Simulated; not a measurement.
## Run report: C3H4FNSi, molecular dynamics (part 1 of 2)

The run: molecular dynamics of C3H4FNSi, SMILES C=C[SiH](F)C#N. Method and program: RKS BLYP-d4/6-31G*.

The geometry comes from this level: PBE0-D4/def2-TZVP. Figures and captions count atoms from 1; the log counts them from 0 in places.

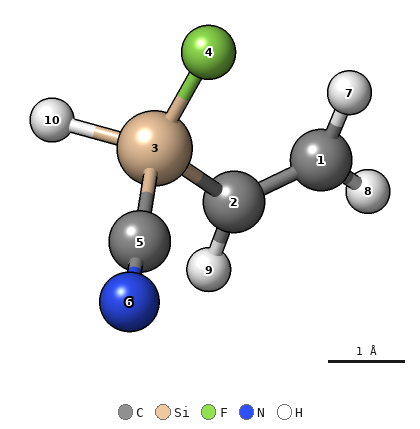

*The input geometry (ball-and-stick view, seen at a tilt; atoms are numbered from 1 in the order of the input).*

Bond lengths as drawn: C–C 1.33 Å, C–H 1.09 Å, C–N 1.15 Å, C–Si 1.84 to 1.85 Å, F–Si 1.59 Å and H–Si 1.48 Å.

**Input file**
```yaml
crystal:
  periodic: [false, false, false]
  atoms:
    - {symbol: C, position_ang: [-0.850838, -1.518605, -0.630343]}
    - {symbol: C, position_ang: [-0.161695, -0.398719, -0.832705]}
    - {symbol: Si, position_ang: [0.803686, 0.400503, 0.509903]}
    - {symbol: F, position_ang: [0.619283, -0.417681, 1.861521]}
    - {symbol: C, position_ang: [0.146056, 2.104950, 0.814531]}
    - {symbol: N, position_ang: [-0.257682, 3.174151, 0.956783]}
    - {symbol: H, position_ang: [-0.879256, -2.005419, 0.339688]}
    - {symbol: H, position_ang: [-1.417612, -1.994544, -1.424899]}
    - {symbol: H, position_ang: [-0.164725, 0.055889, -1.821565]}
    - {symbol: H, position_ang: [2.245783, 0.548374, 0.229886]}
basis:
  gaussian: {orbitals: "6-31G*"}
hamiltonian: {xc: {name: BLYP}, dispersion: d4}
md: {timestep: 2 fs, n_steps: 30, ensemble: nvt_nose_hoover, temperature: 700, initial_velocities: maxwell_boltzmann, seed: 18}
```

Machine: 4 threads of Arm Neoverse V2, 23 GiB of memory available, shared host.

Launched with:
```bash
dft run in.yaml --threads 4 --pin off --events-out ev --progress --plain --max-ram 10444MiB
```

**Log**
```
Functional definition: BLYP
  name "BLYP"
  cite "Becke, Phys. Rev. A 38, 3098 (1988) doi:10.1103/PhysRevA.38.3098"
  cite "Lee, Yang & Parr, Phys. Rev. B 37, 785 (1988) doi:10.1103/PhysRevB.37.785"
  parameter beta = 0.0042
  parameter a = 0.04918
  parameter b = 0.132
  parameter c = 0.2533
  parameter d = 0.349
  exchange = b88_x(beta = beta)
  correlation = lyp_c(a = a, b = b, c = c, d = d)
1171 factors; their error is unknown
mean field evaluation 1: about -15248.2176 eV, gradient 6.8e1 eV
mean field evaluation 2: about -15224.1338 eV, gradient 1.2e2 eV
mean field evaluation 4: about -15258.6223 eV, gradient 6.9e0 eV
mean field evaluation 8: about -15258.7299 eV, gradient 1.9e-1 eV
mean field evaluation 16: about -15258.6383 eV, gradient 2.2e-3 eV
mean field -15258.63827246 eV, -560.7446138364 hartree, gradient 7.0e-5 eV, S^2 0.000000; 0 other end points of the search recorded, 0 dependent functions left out
the calculation of the forces begins
reference -15258.63858927 eV, -560.7446254790 hartree; 26, 26 occupied and 76, 76 virtual orbitals, 1171 factors
md step     0: t =     0.00 fs  T =   700.0 K  F+E_penalty+E_count = -15259.12319859 eV  E_kin = 0.723856 eV  conserved = -15258.39934260 eV  (30 SCF iters)
these checks for a lower state are left out or cut short: starts, cluster_reference, orbital_swaps, neighbouring_geometries, increment
1171 factors; their error is unknown
mean field -15258.16830318 eV, -560.7273427839 hartree, gradient 1.4e-5 eV, S^2 0.000000; 0 other end points of the search recorded, 0 dependent functions left out
the calculation of the forces begins
reference -15258.16861846 eV, -560.7273543702 hartree; 26, 26 occupied and 76, 76 virtual orbitals, 1171 factors
md step     1: t =     2.00 fs  T =   427.3 K  F+E_penalty+E_count = -15258.65383594 eV  E_kin = 0.441814 eV  conserved = -15258.21203930 eV  (33 SCF iters, 7 dispersion substeps)
[... from here on the SCF iterations and repeated set-up lines of each step are left out, up to the last step ...]
md step     2: t =     4.00 fs  T =   547.2 K  F+E_penalty+E_count = -15258.91678159 eV  E_kin = 0.565896 eV  conserved = -15258.35105522 eV  (32 SCF iters, 7 dispersion substeps)
md step     3: t =     6.00 fs  T =   388.6 K  F+E_penalty+E_count = -15258.70121656 eV  E_kin = 0.401864 eV  conserved = -15258.29976336 eV  (33 SCF iters, 7 dispersion substeps)
md step     4: t =     8.00 fs  T =   334.8 K  F+E_penalty+E_count = -15258.61711164 eV  E_kin = 0.346192 eV  conserved = -15258.27164531 eV  (33 SCF iters, 7 dispersion substeps)
md step     5: t =    10.00 fs  T =   523.1 K  F+E_penalty+E_count = -15258.90999404 eV  E_kin = 0.540898 eV  conserved = -15258.37037770 eV  (33 SCF iters, 7 dispersion substeps)
md step     6: t =    12.00 fs  T =   285.7 K  F+E_penalty+E_count = -15258.51599929 eV  E_kin = 0.295399 eV  conserved = -15258.22249932 eV  (34 SCF iters, 7 dispersion substeps)
md step     7: t =    14.00 fs  T =   503.4 K  F+E_penalty+E_count = -15258.90973626 eV  E_kin = 0.520600 eV  conserved = -15258.39182609 eV  (33 SCF iters, 7 dispersion substeps)
md step     8: t =    16.00 fs  T =   436.4 K  F+E_penalty+E_count = -15258.78639489 eV  E_kin = 0.451312 eV  conserved = -15258.33883183 eV  (32 SCF iters, 7 dispersion substeps)
md step     9: t =    18.00 fs  T =   272.7 K  F+E_penalty+E_count = -15258.56637417 eV  E_kin = 0.281964 eV  conserved = -15258.28907041 eV  (33 SCF iters, 7 dispersion substeps)
md step    10: t =    20.00 fs  T =   455.8 K  F+E_penalty+E_count = -15258.83843283 eV  E_kin = 0.471363 eV  conserved = -15258.37285292 eV  (35 SCF iters, 7 dispersion substeps)
md step    11: t =    22.00 fs  T =   319.6 K  F+E_penalty+E_count = -15258.62201516 eV  E_kin = 0.330480 eV  conserved = -15258.29863165 eV  (34 SCF iters, 7 dispersion substeps)
md step    12: t =    24.00 fs  T =   435.0 K  F+E_penalty+E_count = -15258.84801937 eV  E_kin = 0.449858 eV  conserved = -15258.40670949 eV  (35 SCF iters, 7 dispersion substeps)
md step    13: t =    26.00 fs  T =   386.9 K  F+E_penalty+E_count = -15258.75473205 eV  E_kin = 0.400126 eV  conserved = -15258.36487310 eV  (33 SCF iters, 7 dispersion substeps)
md step    14: t =    28.00 fs  T =   245.8 K  F+E_penalty+E_count = -15258.56126512 eV  E_kin = 0.254192 eV  conserved = -15258.31878525 eV  (35 SCF iters, 7 dispersion substeps)
md step    15: t =    30.00 fs  T =   457.3 K  F+E_penalty+E_count = -15258.85002210 eV  E_kin = 0.472923 eV  conserved = -15258.39061614 eV  (35 SCF iters, 7 dispersion substeps)
md step    16: t =    32.00 fs  T =   375.9 K  F+E_penalty+E_count = -15258.73957133 eV  E_kin = 0.388759 eV  conserved = -15258.36660244 eV  (33 SCF iters, 7 dispersion substeps)
md step    17: t =    34.00 fs  T =   393.7 K  F+E_penalty+E_count = -15258.75213133 eV  E_kin = 0.407161 eV  conserved = -15258.36301729 eV  (31 SCF iters, 7 dispersion substeps)
md step    18: t =    36.00 fs  T =   519.4 K  F+E_penalty+E_count = -15258.89139678 eV  E_kin = 0.537118 eV  conserved = -15258.37518225 eV  (33 SCF iters, 7 dispersion substeps)
md step    19: t =    38.00 fs  T =   394.9 K  F+E_penalty+E_count = -15258.70814202 eV  E_kin = 0.408368 eV  conserved = -15258.32366048 eV  (33 SCF iters, 7 dispersion substeps)
md step    20: t =    40.00 fs  T =   497.0 K  F+E_penalty+E_count = -15258.86032450 eV  E_kin = 0.513949 eV  conserved = -15258.37334585 eV  (34 SCF iters, 7 dispersion substeps)
md step    21: t =    42.00 fs  T =   432.4 K  F+E_penalty+E_count = -15258.79833931 eV  E_kin = 0.447127 eV  conserved = -15258.38153438 eV  (33 SCF iters, 7 dispersion substeps)
md step    22: t =    44.00 fs  T =   339.1 K  F+E_penalty+E_count = -15258.61465721 eV  E_kin = 0.350621 eV  conserved = -15258.29728086 eV  (34 SCF iters, 7 dispersion substeps)
md step    23: t =    46.00 fs  T =   468.5 K  F+E_penalty+E_count = -15258.81044564 eV  E_kin = 0.484512 eV  conserved = -15258.36242772 eV  (33 SCF iters, 7 dispersion substeps)
md step    24: t =    48.00 fs  T =   253.6 K  F+E_penalty+E_count = -15258.51959939 eV  E_kin = 0.262262 eV  conserved = -15258.29686057 eV  (33 SCF iters, 7 dispersion substeps)
md step    25: t =    50.00 fs  T =   266.1 K  F+E_penalty+E_count = -15258.55393915 eV  E_kin = 0.275171 eV  conserved = -15258.32062328 eV  (33 SCF iters, 7 dispersion substeps)
md step    26: t =    52.00 fs  T =   375.6 K  F+E_penalty+E_count = -15258.69897827 eV  E_kin = 0.388395 eV  conserved = -15258.35550403 eV  (32 SCF iters, 7 dispersion substeps)
md step    27: t =    54.00 fs  T =   332.6 K  F+E_penalty+E_count = -15258.53860217 eV  E_kin = 0.343976 eV  conserved = -15258.24309014 eV  (33 SCF iters, 7 dispersion substeps)
md step    28: t =    56.00 fs  T =   542.6 K  F+E_penalty+E_count = -15258.88001976 eV  E_kin = 0.561061 eV  conserved = -15258.37201503 eV  (34 SCF iters, 7 dispersion substeps)
md step    29: t =    58.00 fs  T =   410.5 K  F+E_penalty+E_count = -15258.65540963 eV  E_kin = 0.424510 eV  conserved = -15258.28909378 eV  (32 SCF iters, 7 dispersion substeps)
these checks for a lower state are left out or cut short: starts, cluster_reference, orbital_swaps, neighbouring_geometries, increment
1171 factors; their error is unknown
mean field -15258.24798761 eV, -560.7302711327 hartree, gradient 1.1e-5 eV, S^2 0.000000; 0 other end points of the search recorded, 0 dependent functions left out
the calculation of the forces begins
reference -15258.24830899 eV, -560.7302829431 hartree; 26, 26 occupied and 76, 76 virtual orbitals, 1171 factors
1171 factors; their error is unknown
mean field evaluation 256: about -15253.5267 eV, gradient 4.6e1 eV
mean field -15258.24798761 eV, -560.7302711327 hartree, gradient 1.8e-5 eV, S^2 0.000000; 1 other end points of the search recorded, 0 dependent functions left out
the calculation of the forces begins
reference -15258.24830899 eV, -560.7302829431 hartree; 26, 26 occupied and 76, 76 virtual orbitals, 1171 factors
md step    30: t =    60.00 fs  T =   452.4 K  F+E_penalty+E_count = -15258.72777961 eV  E_kin = 0.467848 eV  conserved = -15258.32294939 eV  (31 SCF iters, 7 dispersion substeps)
```

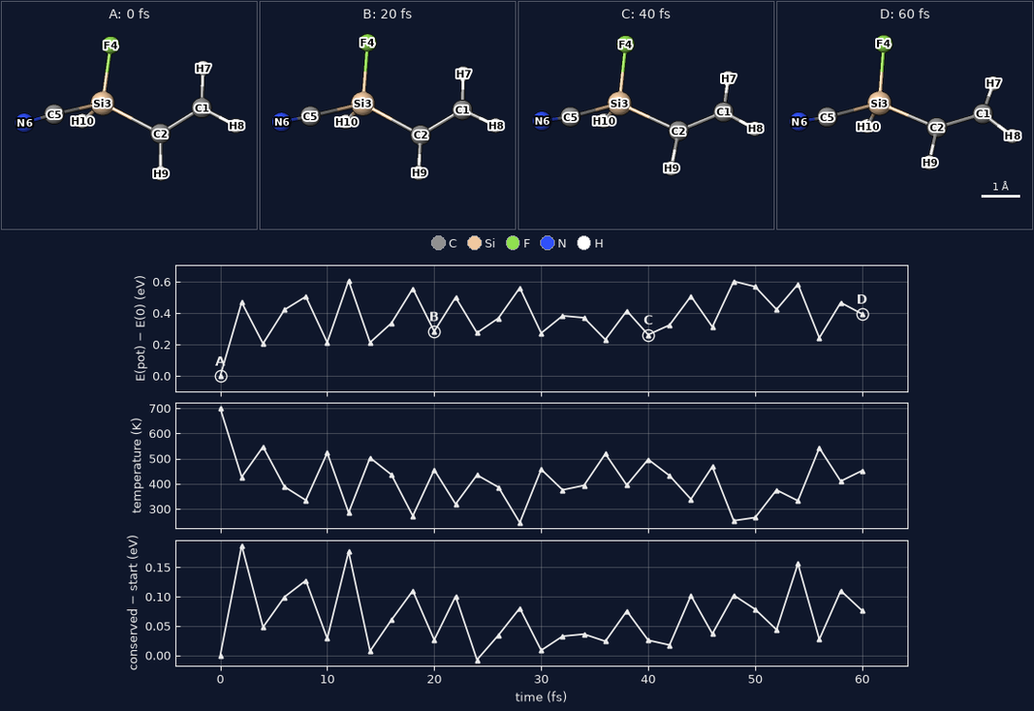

*Frames of the molecular dynamics (ball-and-stick, seen at a tilt) above the curves, on which the letters mark them.*

The trajectory kept here has 31 frames over 60 fs. The temperature starts at 700 K, ranges from 246 to 700 K and averages 407 K over the second half. The potential energy ends 0.395 eV above its first value. The conserved quantity stays within 0.19 eV. After an unweighted best fit of the last frame on the first, the root-mean-square displacement is 0.41 Å, and H9 has moved furthest (0.75 Å).

```
Total energy: -15258.72810098 eV, -560.7479149737 hartree
Atom 0 at    -0.659961    -1.677839    -0.830902 Å, force    -0.081368     0.117085    -0.343550 eV/Å
Atom 1 at    -0.417238    -0.377549    -0.674470 Å, force    -0.720304     2.890676    -1.576828 eV/Å
Atom 2 at     0.775219     0.376853     0.513336 Å, force    -0.659220     0.534406    -0.002119 eV/Å
Atom 3 at     0.578665    -0.345596     1.942270 Å, force     0.349755    -0.154588     0.410838 eV/Å
Atom 4 at     0.271413     2.174651     0.757993 Å, force     1.477742    -3.772151    -0.609107 eV/Å
Atom 5 at    -0.192751     3.199540     0.969345 Å, force    -1.405296     3.463357     0.614733 eV/Å
Atom 6 at    -0.285753    -2.475266    -0.205787 Å, force     0.305854    -0.216680     0.387631 eV/Å
Atom 7 at    -1.239719    -1.963748    -1.680235 Å, force    -0.758330    -0.636186    -0.608282 eV/Å
Atom 8 at    -0.925400     0.453684    -1.438455 Å, force     1.147310    -2.183723     1.616057 eV/Å
Atom 9 at     2.168324     0.351733     0.033453 Å, force     0.343856    -0.042197     0.110626 eV/Å
Dipole moment:     0.155526    -0.674460    -0.447260 e Å
```

**Trajectory as extended XYZ (Å, eV, eV/Å), 31 frames, from step=0 to step=30**
```
10
Properties=species:S:1:pos:R:3:forces:R:3 step=0 time_fs=0.0 energy=-15259.12320 temperature=700.0
C    -0.8508   -1.5186   -0.6303   -0.3856  -0.6138   0.0831
C    -0.1617   -0.3987   -0.8327    0.3754   0.6222  -0.1682
Si    0.8037    0.4005    0.5099    0.2201   0.6016  -0.5995
F     0.6193   -0.4177    1.8615   -0.1487  -0.6556   1.0237
C     0.1461    2.1050    0.8145    0.9275  -2.4127  -0.3419
N    -0.2577    3.1742    0.9568   -1.0088   2.6535   0.3517
H    -0.8793   -2.0054    0.3397   -0.0334  -0.1784   0.2729
H    -1.4176   -1.9945   -1.4249   -0.2013  -0.1946  -0.2163
H    -0.1647    0.0559   -1.8216   -0.0023   0.1450  -0.3199
H     2.2458    0.5484    0.2299    0.2571   0.0328  -0.0857
10
Properties=species:S:1:pos:R:3:forces:R:3 step=1 time_fs=2.0 energy=-15258.65384 temperature=427.3
C    -0.8428   -1.5274   -0.6394    0.1129  -0.6878   2.1318
C    -0.1671   -0.3799   -0.8415   -0.0236  -2.7883   4.9612
Si    0.8002    0.3871    0.5033    1.5925   1.1232  -0.2857
F     0.6202   -0.4107    1.8674   -0.2708  -0.6820   0.9849
C     0.1491    2.1191    0.8158    1.3377  -3.3800  -0.5522
N    -0.2617    3.1804    0.9598   -1.2411   3.2204   0.4389
H    -0.8731   -2.0825    0.3759    0.1939   0.9558  -1.4234
H    -1.4414   -2.0010   -1.3892   -0.4326  -0.3275  -0.7895
H    -0.1772    0.0494   -1.7131   -0.1836   2.5665  -5.4345
H     2.3451    0.5052    0.2789   -1.0854  -0.0004  -0.0315
10
Properties=species:S:1:pos:R:3:forces:R:3 step=2 time_fs=4.0 energy=-15258.91678 temperature=547.2
C    -0.8343   -1.5385   -0.6417   -0.3468  -0.7429   1.3154
C    -0.1725   -0.3701   -0.8344   -0.4704  -0.7723  -0.6260
Si    0.7988    0.3753    0.4963    2.2750   1.3863   0.2753
F     0.6205   -0.4051    1.8753   -0.3518  -0.6483   0.8482
C     0.1564    2.1225    0.8153    0.6403  -1.5736  -0.3773
N    -0.2692    3.1955    0.9640   -0.4697   1.2350   0.1789
H    -0.8596   -2.1229    0.3576    0.3140   1.1058  -1.3234
H    -1.4817   -2.0201   -1.3838    0.1599   0.1687  -0.2667
H    -0.1966    0.1411   -1.8127   -0.1553  -0.1986   0.1227
H     2.4029    0.4619    0.3268   -1.5951   0.0398  -0.1471
10
Properties=species:S:1:pos:R:3:forces:R:3 step=3 time_fs=6.0 energy=-15258.70122 temperature=388.6
C    -0.8270   -1.5519   -0.6397   -0.7220   0.3296  -1.0692
C    -0.1795   -0.3628   -0.8294   -0.8902  -0.1596  -2.9627
Si    0.8006    0.3654    0.4897    2.3227   1.4495   0.8160
F     0.6202   -0.4008    1.8849   -0.4167  -0.5793   0.6216
C     0.1658    2.1207    0.8136   -0.4096   1.0209  -0.0574
N    -0.2780    3.2141    0.9688    0.6106  -1.4291  -0.1921
H    -0.8340   -2.1210    0.2887    0.3527   0.1952   0.3932
H    -1.5159   -2.0326   -1.3885    0.7183   0.5645   0.2390
H    -0.2220    0.2253   -1.9076   -0.0726  -1.5012   2.5226
H     2.3991    0.4202    0.3690   -1.4932   0.1095  -0.3110
10
Properties=species:S:1:pos:R:3:forces:R:3 step=4 time_fs=8.0 energy=-15258.61711 temperature=334.8
C    -0.8219   -1.5643   -0.6411   -0.5313   2.0474  -2.9725
C    -0.1894   -0.3560   -0.8338   -1.0299  -0.4531  -2.8706
Si    0.8056    0.3574    0.4842    1.5060   1.3491   1.2552
F     0.6190   -0.3977    1.8957   -0.4610  -0.4770   0.3434
C     0.1739    2.1223    0.8117   -1.0484   2.5332   0.1429
N    -0.2851    3.2287    0.9730    1.2926  -3.0313  -0.4326
H    -0.7949   -2.1116    0.2348    0.3949  -0.9984   2.2874
H    -1.5227   -2.0236   -1.3841    0.6306   0.4387   0.1554
H    -0.2502    0.2520   -1.9059   -0.0652  -1.6020   2.5744
H     2.3379    0.3826    0.3994   -0.6883   0.1934  -0.4829
10
Properties=species:S:1:pos:R:3:forces:R:3 step=5 time_fs=10.0 energy=-15258.90999 temperature=523.1
C    -0.8186   -1.5701   -0.6521    0.3632   1.6004  -0.4190
C    -0.2025   -0.3506   -0.8475   -0.6918  -1.4504  -0.5762
Si    0.8127    0.3513    0.4804   -0.4172   1.1977   1.5519
F     0.6168   -0.3956    1.9073   -0.4623  -0.3439   0.0458
C     0.1786    2.1320    0.8102   -1.0060   2.3815   0.1232
N    -0.2886    3.2349    0.9760    1.3344  -3.0639  -0.4559
H    -0.7407   -2.1405    0.2684    0.1966   0.0349   0.3573
H    -1.5052   -1.9977   -1.3738   -0.0953  -0.1444  -0.4587
H    -0.2809    0.2174   -1.8056   -0.2337  -0.4690   0.4636
H     2.2503    0.3525    0.4113    1.0123   0.2570  -0.6318
10
Properties=species:S:1:pos:R:3:forces:R:3 step=6 time_fs=12.0 energy=-15258.51600 temperature=285.7
C    -0.8141   -1.5708   -0.6644    1.0284   0.7394   1.7338
C    -0.2179   -0.3499   -0.8630    0.3250  -4.1313   4.9158
Si    0.8192    0.3469    0.4788   -2.1339   1.1634   1.6547
F     0.6137   -0.3941    1.9190   -0.4011  -0.1939  -0.2618
C     0.1800    2.1493    0.8092   -0.2866   0.6422  -0.1220
N    -0.2885    3.2327    0.9777    0.7305  -1.5976  -0.2501
H    -0.6789   -2.1680    0.3158   -0.1940   0.9242  -1.4662
H    -1.4915   -1.9774   -1.3810   -0.5551  -0.5561  -0.7134
H    -0.3206    0.1648   -1.6875   -0.8728   2.7532  -4.8028
H     2.2015    0.3321    0.3990    2.3596   0.2565  -0.6879
10
Properties=species:S:1:pos:R:3:forces:R:3 step=7 time_fs=14.0 energy=-15258.90974 temperature=503.4
C    -0.8063   -1.5691   -0.6712    0.1316  -0.5015   1.1698
C    -0.2323   -0.3624   -0.8627    0.3202  -0.5035   0.8793
Si    0.8228    0.3440    0.4794   -1.4214   1.2626   1.5257
F     0.6098   -0.3931    1.9301   -0.2743  -0.0413  -0.5398
C     0.1806    2.1687    0.8077    0.8262  -1.9897  -0.5137
N    -0.2863    3.2261    0.9788   -0.2806   0.7501   0.1147
H    -0.6245   -2.1602    0.3071   -0.4042   0.7701  -1.5578
H    -1.4989   -1.9783   -1.4155    0.0626  -0.2677   0.1341
H    -0.3938    0.2176   -1.7532   -0.2455   0.2872  -0.6797
H     2.2430    0.3216    0.3603    1.2853   0.2335  -0.5326
10
Properties=species:S:1:pos:R:3:forces:R:3 step=8 time_fs=16.0 energy=-15258.78639 temperature=436.4
C    -0.7981   -1.5690   -0.6743   -1.0981  -0.9130  -0.9074
C    -0.2456   -0.3766   -0.8596    0.2034   2.4895  -1.8545
Si    0.8245    0.3429    0.4822    0.0746   1.3307   1.1315
F     0.6054   -0.3921    1.9402   -0.1295   0.0802  -0.7673
C     0.1838    2.1818    0.8046    1.5915  -3.7647  -0.7715
N    -0.2849    3.2216    0.9802   -0.9947   2.3508   0.3817
H    -0.5855   -2.1229    0.2386   -0.2109  -0.3665   0.0511
H    -1.5040   -1.9895   -1.4450    0.5976   0.0396   0.8250
H    -0.4764    0.2814   -1.8451    0.4998  -1.4492   2.1097
H     2.3340    0.3199    0.3012   -0.5337   0.2025  -0.1983
```

The run behind this (10 atoms in its input) took 32 s of wall time on 4 threads of Arm Neoverse V2. The machine was shared, so the time is rough. The program was a development build.
